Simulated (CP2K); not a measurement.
**SO2 (sulfur dioxide): PBE/def2-TZVPP**

Aim: the vertical ionisation energy of SO2 (sulfur dioxide) at PBE/def2-TZVPP, from 2 runs. 

The calculation is run with CP2K 2026.2.

5 further runs of the same task are left out: 2 that didn't finish, 3 set aside as unsound or not needed.

**Measured values to compare with.**

NIST CCCBDB quotes, for the gas: vertical ionisation energy 12.5 eV; dipole moment 1.63 D.

The runs below are set against these values where they give the same quantity.

### Step 1. The molecule

SO2: 3 atoms, total charge 0, spin state singlet. As SMILES, `O=S=O`. The coordinates come from a PBE0-D4/def2-TZVP relaxation.

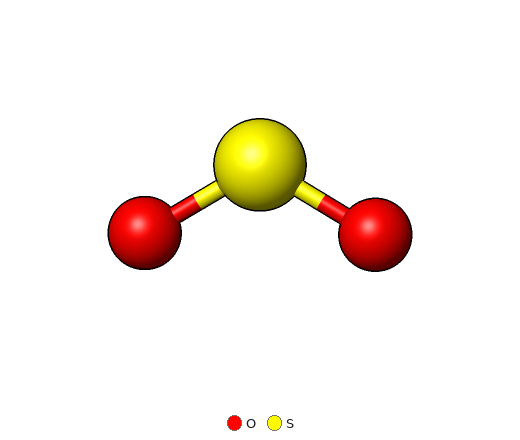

The structure, seen from a chosen angle (oxygen red, sulfur yellow).

### Step 2. The energy at PBE/def2-TZVPP

The input, molecule.xyz:

```xyz
3

O     -0.974420     0.645900    -0.459510
S      0.269520     0.357380     0.186790
O      0.704900    -1.003280     0.272720
```

The input, calc.inp:

```
&GLOBAL
  PROJECT calc
  RUN_TYPE ENERGY
  PRINT_LEVEL MEDIUM
&END
&FORCE_EVAL
  METHOD QS
  &DFT
    BASIS_SET_FILE_NAME ./def2_tzvpp.basis
    POTENTIAL_FILE_NAME POTENTIAL
    CHARGE 0
    MULTIPLICITY 1
    &QS
      METHOD GAPW
      EPS_DEFAULT 1.0E-10
    &END
    ! real-space grids
    &MGRID
      CUTOFF 280
      REL_CUTOFF 50
      NGRIDS 4
    &END
    ! cluster boundary conditions
    &POISSON
      PERIODIC NONE
      POISSON_SOLVER MULTIPOLE
    &END
    ! self-consistent field
    &SCF
      SCF_GUESS ATOMIC
      EPS_SCF 1.0E-06
      MAX_SCF 40
      &OT ON
        MINIMIZER DIIS
        PRECONDITIONER FULL_ALL
      &END
      &OUTER_SCF
        EPS_SCF 1.0E-06
        MAX_SCF 10
      &END
    &END
    ! functional
    &XC
      &XC_FUNCTIONAL
        &GGA_X_PBE
        &END
        &GGA_C_PBE
        &END
      &END
    &END
    ! extra output
    &PRINT
      &MOMENTS
        PERIODIC F
        REFERENCE COM
        MAX_MOMENT 1
      &END
      &MO_CUBES
        NLUMO 1
        NHOMO -1
        WRITE_CUBE F
      &END
      &LOWDIN ON
      &END
      &HIRSHFELD OFF
      &END
      &MO_MOLDEN ON
        NDIGITS 8
        NLUMO 1
      &END
    &END
  &END
  &SUBSYS
    &CELL
      ABC [angstrom] 8.7 8.6 7.7
      PERIODIC NONE
    &END
    &TOPOLOGY
      COORD_FILE_NAME molecule.xyz
      COORD_FILE_FORMAT XYZ
      &CENTER_COORDINATES
      &END
    &END
    &KIND O
      BASIS_SET def2-TZVPP
      POTENTIAL ALL
      LEBEDEV_GRID 194
      RADIAL_GRID 100
    &END
    &KIND S
      BASIS_SET def2-TZVPP
      POTENTIAL ALL
      LEBEDEV_GRID 194
      RADIAL_GRID 100
    &END
  &END
&END
```

Launch:

```sh
$ OMP_NUM_THREADS=1 cp2k.psmp calc.inp > calc.out
```

Output:

```text
CP2K| version string:                                       CP2K version 2026.2
[...]
 GLOBAL| Method name                                                        CP2K
[...]
 GLOBAL| Run type                                                         ENERGY
[...]
 DFT| Spin restricted Kohn-Sham (RKS) calculation                            RKS
 DFT| Multiplicity                                                             1
[...]
 DFT| Charge                                                                   0
[...]
 FUNCTIONAL| GGA_X_PBE:
[...]
 FUNCTIONAL| GGA_C_PBE:
[...]
 QS| Method:                                                                GAPW
[...]
 QS| Density cutoff [a.u.]:                                                140.0
[...]
 QS| Relative density cutoff [a.u.]:                                        25.0
[...]
                             - Atoms:                                          3
[...]
                             - Spherical basis functions:                    104
[...]
 Number of electrons:                                                         32
[...]
     1 OT DIIS     0.15E+00    0.6     0.35081278      -528.5338887346 -5.29E+02
[...]
     7 OT DIIS     0.15E+00    0.6     0.00000038      -548.4004592073 -7.42E-10
  *** SCF run converged in     7 steps ***
[...]
  Overlap energy of the core charge distribution:               0.00000274839049
  Self energy of the core charge distribution:               -317.76373258457716
  Core Hamiltonian energy:                                   -240.91780453467095
  Hartree energy:                                              49.77417502564414
  Exchange-correlation energy:                                -10.10827316140869
[...]
                     Mulliken Population Analysis
 #  Atom  Element  Kind  Atomic population                           Net charge
       1     O        1          8.276842                             -0.276842
       2     S        2         15.446900                              0.553100
       3     O        1          8.276258                             -0.276258
 # Total charge                             32.000000                  0.000000
[...]
  Dipole moment [Debye]
    X=  0.8526753E+00 Y=  0.1132023E+01 Z=  0.5939802E+00  Total=      1.5366664
[...]
 HOMO - LUMO gap [eV] :    3.652655
 ENERGY| Total FORCE_EVAL ( QS ) energy [hartree]           -548.400459207283689
[...]
```

It took 29 s on 1 thread of Arm Neoverse V2, shared host; peak memory 0.39 GiB.

### Step 3. The doublet cation

The input, job.inp:

```
&GLOBAL
   PROJECT_NAME job
   RUN_TYPE ENERGY
   PRINT_LEVEL MEDIUM
&END

&FORCE_EVAL
   METHOD Quickstep
   &DFT
      BASIS_SET_FILE_NAME ./def2_tzvpp.basis
      POTENTIAL_FILE_NAME POTENTIAL
      CHARGE 1
      MULTIPLICITY 2
      SPIN_POLARIZED T
      ! Quickstep
      &QS
         METHOD GAPW
         EPS_DEFAULT 1.0E-10
      &END
      &MGRID
         CUTOFF 280
         REL_CUTOFF 50
         NGRIDS 4
      &END
      &POISSON
         PERIODIC NONE
         POISSON_SOLVER MULTIPOLE
      &END
      &SCF
         SCF_GUESS ATOMIC
         EPS_SCF 1.0E-06
         MAX_SCF 30
         &OT
            MINIMIZER DIIS
            PRECONDITIONER FULL_ALL
         &END
         &OUTER_SCF
            EPS_SCF 1.0E-06
            MAX_SCF 10
         &END
      &END
      &XC
         &XC_FUNCTIONAL
            &GGA_X_PBE
            &END
            &GGA_C_PBE
            &END
         &END
      &END
      &PRINT
         &MOMENTS
            PERIODIC F
            REFERENCE COM
            MAX_MOMENT 1
         &END
         &MO_CUBES
            NLUMO 1
            NHOMO -1
            WRITE_CUBE F
         &END
         &LOWDIN ON
         &END
         &HIRSHFELD OFF
         &END
         &MO_MOLDEN ON
            NDIGITS 8
            NLUMO 1
         &END
      &END
   &END
   ! atoms, cell and kinds
   &SUBSYS
      ! vacuum box
      &CELL
         ABC 8.7 8.6 7.7
         PERIODIC NONE
      &END
      &COORD
         UNIT bohr
         O     -1.8413869     1.2205741    -0.8683481
         S      0.5093190     0.6753503     0.3529819
         O      1.3320679    -1.8959244     0.5153661
      &END
      &TOPOLOGY
         &CENTER_COORDINATES
         &END
      &END
      &KIND O
         BASIS_SET def2-TZVPP
         POTENTIAL ALL
         LEBEDEV_GRID 194
         RADIAL_GRID 100
      &END
      &KIND S
         BASIS_SET def2-TZVPP
         POTENTIAL ALL
         LEBEDEV_GRID 194
         RADIAL_GRID 100
      &END
   &END
&END
```

Launch:

```sh
$ OMP_NUM_THREADS=1 cp2k.psmp -i job.inp -o job.out
```

Output, shortened:

```text
CP2K| version string:                                       CP2K version 2026.2
[...]
 GLOBAL| Method name                                                        CP2K
[...]
 GLOBAL| Run type                                                         ENERGY
[...]
 DFT| Spin unrestricted (spin-polarized) Kohn-Sham calculation               UKS
 DFT| Multiplicity                                                             2
[...]
 DFT| Charge                                                                   1
[...]
 FUNCTIONAL| GGA_X_PBE:
[...]
 FUNCTIONAL| GGA_C_PBE:
[...]
 QS| Method:                                                                GAPW
[...]
 QS| Density cutoff [a.u.]:                                                140.0
[...]
 QS| Relative density cutoff [a.u.]:                                        25.0
[...]
                             - Atoms:                                          3
[...]
                             - Spherical basis functions:                    104
[...]
 Number of electrons:                                                         16
[...]
     1 OT DIIS     0.15E+00    1.0     0.18398668      -526.5676016406 -5.27E+02
[...]
    23 OT DIIS     0.15E+00    1.1     0.00000050      -547.9582180688 -2.34E-09
  *** SCF run converged in    23 steps ***
[...]
  Overlap energy of the core charge distribution:               0.00000274839204
  Self energy of the core charge distribution:               -317.76373258457716
  Core Hamiltonian energy:                                   -241.47967984992977
  Hartree energy:                                              50.46153319772667
  Exchange-correlation energy:                                 -9.77023772351905
[...]
 WARNING : did not converge in ot_eigensolver
 number of iterations          299  exceeded maximum
 current gradient / target gradient   4.4903259938463014E-005  /    1.0000000000000001E-005
[...]
                     Mulliken Population Analysis
 #  Atom  Element  Kind  Atomic population (alpha,beta) Net charge  Spin moment
       1     O        1         4.171839     3.815838     0.012323     0.356001
[...]
  Dipole moment [Debye]
    X=  0.8780195E+00 Y=  0.1165795E+01 Z=  0.6118130E+00  Total=      1.5825014
[...]
 HOMO - LUMO gap [eV] :    0.941874
 ENERGY| Total FORCE_EVAL ( QS ) energy [hartree]           -547.958218068750853
[...]
```

It took 61 s on 1 thread of Arm Neoverse V2, shared host; peak memory 0.47 GiB.

### Step 4. Outcome

At PBE/def2-TZVPP:

| quantity | value |
| --- | --- |
| singlet SO2: total energy | -548.40046 Eh |
| singlet SO2: dipole moment | 1.54 D |
| singlet SO2: HOMO energy | -7.87 eV |
| singlet SO2: LUMO energy | -4.22 eV |
| singlet SO2: HOMO–LUMO gap | 3.65 eV |
| doublet cation: total energy | -547.95822 Eh |
| doublet cation: HOMO energy (highest over α and β) | -17.17 eV |
| doublet cation: LUMO energy (lowest over α and β) | -16.23 eV |
| doublet cation: ⟨S²⟩ | 0.753 |
| vertical ionisation energy (to the doublet cation) | 12.034 eV |

In words: Removing an electron at fixed nuclei costs 12.03 eV (1161 kJ/mol). The negative HOMO energy of the first species, 7.87 eV, lies 4.16 eV below that difference. The measured vertical value is 12.50 eV (NIST CCCBDB): this level is 0.47 eV (4 %) too low. At PBE/def2-TZVPP: The measured dipole moment is 1.63 D (NIST CCCBDB); the computed value is 0.09 D (6 %) too low.
